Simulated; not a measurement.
# PbI₂: the dielectric function

PbI₂ (space group P3̄m1, No. 164), a = 4.555 Å and c = 6.977 Å. The response was computed with PBE, for independent particles, on a mesh of 9 × 9 × 5 k-points with the bands interpolated in between, with Gaussian lines of 0.17 eV full width.

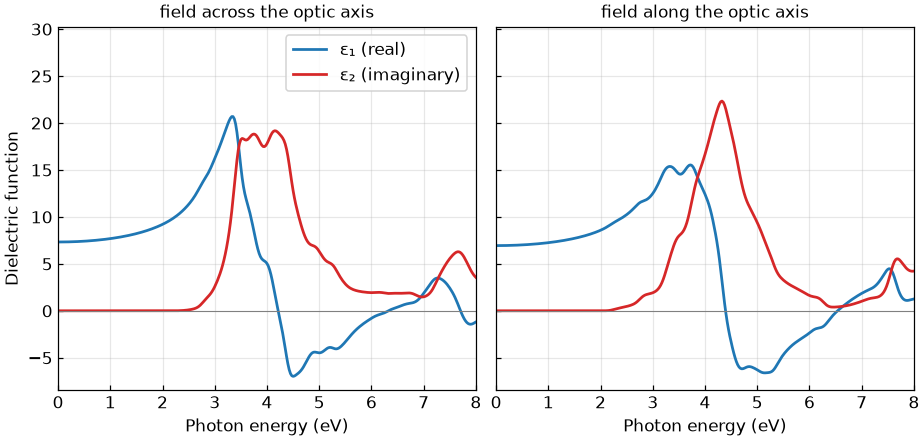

With the ions held still, the dielectric constant at zero frequency is 7.33 with the field across the optic axis; its root, 2.71, is the refractive index between the lattice vibrations and the gap. ε₂ is largest at 4.2 eV (19.2) and almost as large at 3.7 eV, with a further clear peak at 7.7 eV. ε₁ first turns negative at 4.2 eV. With the field along the optic axis, ε₁ starts from 6.94 (an index of 2.63). ε₂ is largest at 4.3 eV, where it reaches 22.3. Between 4.4 and 6.5 eV ε₁ is negative; at normal incidence a surface reflects 26 to 66 % of that light. The smallest vertical gap is 2.22 eV.

The attraction between electron and hole is left out; it would move strength to lower energies. Local fields are left out too. Two errors of the gap work against each other: PBE as a rule makes it too small, and leaving out spin–orbit coupling, which is sizeable for Pb and I, as a rule makes it too large.

Cost of the run (SCF, optical response and bands, PBE, PbI2, 3 atoms, k-mesh 6×6×4, cutoff 420 eV, dense mesh 9×9×5): 61 s of wall time on 4 threads of Arm Neoverse V1, shared host.
